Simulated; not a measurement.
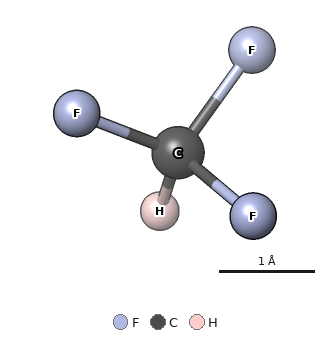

The input geometry (ball-and-stick view, seen at a tilt).

## Single-point calculation of CHF₃

CHF₃, computed with RKS r2SCAN-D4/def2-TZVPPD.

The geometry comes from this level: PBE0-D4/def2-TZVP.

Log
```
Functional definition: r2SCAN
  name "r2SCAN"
  cite "Furness, Kaplan, Ning, Perdew & Sun, J. Phys. Chem. Lett. 11, 8208 (2020) doi:10.1021/acs.jpclett.0c02405"
  cite "Furness, Kaplan, Ning, Perdew & Sun, J. Phys. Chem. Lett. 11, 9248 (2020) doi:10.1021/acs.jpclett.0c03077"
  parent r2scan
  parameter k0 = 0.174
  parameter k1 = 0.065
  parameter a1 = 4.9479
  exchange = r2scan_x(k0 = k0, k1 = k1, a1 = a1)
  correlation = r2scan_c
824 factors; their error is unknown
mean field evaluation 1: about -9202.5430 eV, gradient 3.7e1 eV
mean field evaluation 2: about -9200.6328 eV, gradient 5.4e1 eV
mean field evaluation 4: about -9204.2317 eV, gradient 1.6e0 eV
mean field evaluation 8: about -9204.2355 eV, gradient 2.5e-2 eV
mean field evaluation 16: about -9204.2224 eV, gradient 2.3e-5 eV
mean field -9204.22236899 eV, -338.2489332144 hartree, gradient 2.0e-5 eV, S^2 0.000000; 0 other end points of the search recorded, 0 dependent functions left out
reference -9204.22238697 eV, -338.2489338752 hartree; 17, 17 occupied and 157, 157 virtual orbitals, 824 factors
Total energy: -9204.23347628 eV, -338.2493413997 hartree
```

The run was set up as follows.

The input
```yaml
crystal:
  periodic: [false, false, false]
  atoms:
    - {symbol: F, position_ang: [-0.729836, 0.785386, -0.349440]}
    - {symbol: C, position_ang: [-0.038680, -0.037075, 0.501160]}
    - {symbol: F, position_ang: [-0.817205, -0.992342, 0.890153]}
    - {symbol: F, position_ang: [0.928307, -0.554190, -0.320529]}
    - {symbol: H, position_ang: [0.409029, 0.534640, 1.313481]}
basis:
  gaussian: {orbitals: "def2-TZVPPD.json"}
hamiltonian: {xc: r2scan, dispersion: d4}
```

Command:
```bash
dft run in.yaml --threads 4 --pin off --events-out ev --progress --plain --max-ram 9574MiB
```

Summary

- outcome: converged
- total energy: −9204.2335 eV
- mean-field energy: −9204.2224 eV
- dispersion energy: −0.0111 eV
- SCF solution under orbital rotations: stable
- hardware: 4 threads of Intel Xeon @ 2.50GHz, 15 GiB of memory available, shared host
- wall time: 1.5 s (CPU time 4.7 s)
- peak memory: 0.42 GiB
